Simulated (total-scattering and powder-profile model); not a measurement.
# Distances between atoms in Ba₂SiO₄: the function G(r)

Ba₂SiO₄ (space group Pnma, No. 62); a = 7.513 Å, b = 5.772 Å and c = 10.225 Å. The reduced pair distribution function G(r) below was computed from this structure for X-rays, with data up to Q = 18 Å⁻¹.

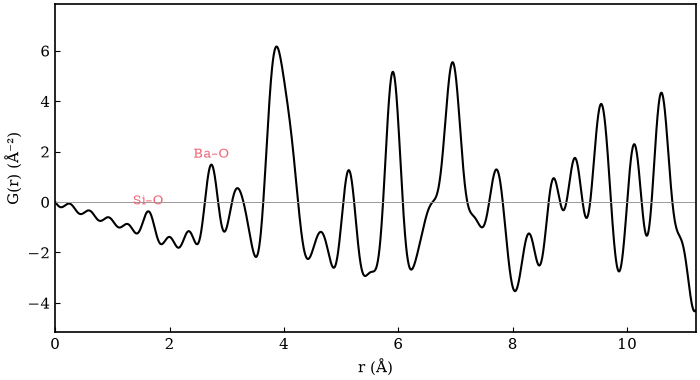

Si–O pairs make the first peak, at 1.63 Å. In the structure Si has four O neighbours at 1.61 to 1.67 Å. Next come Ba–O pairs at 2.33 Å. With X-rays a pair counts by the product of its electrons: Ba–Ba weighs 49 times as much as O–O. Below the first distance there are no pairs, so G(r) falls along −4πρ₀r, here with ρ₀ = 0.063 atoms/Å³; the ripples on that line and between the peaks come from the cut at Q = 18 Å⁻¹.

```
 pair  distance (Å)  neighbours per first atom
 Si–O  1.61 to 1.67                          4
 Ba–O          2.33                        0.5
  O–O          2.51                        0.5
 Ba–O  2.65 to 2.90                        5.5
  O–O          2.68                        2.5
  O–O          2.94                          1
Ba–Si  3.12 to 3.22                        1.5
```
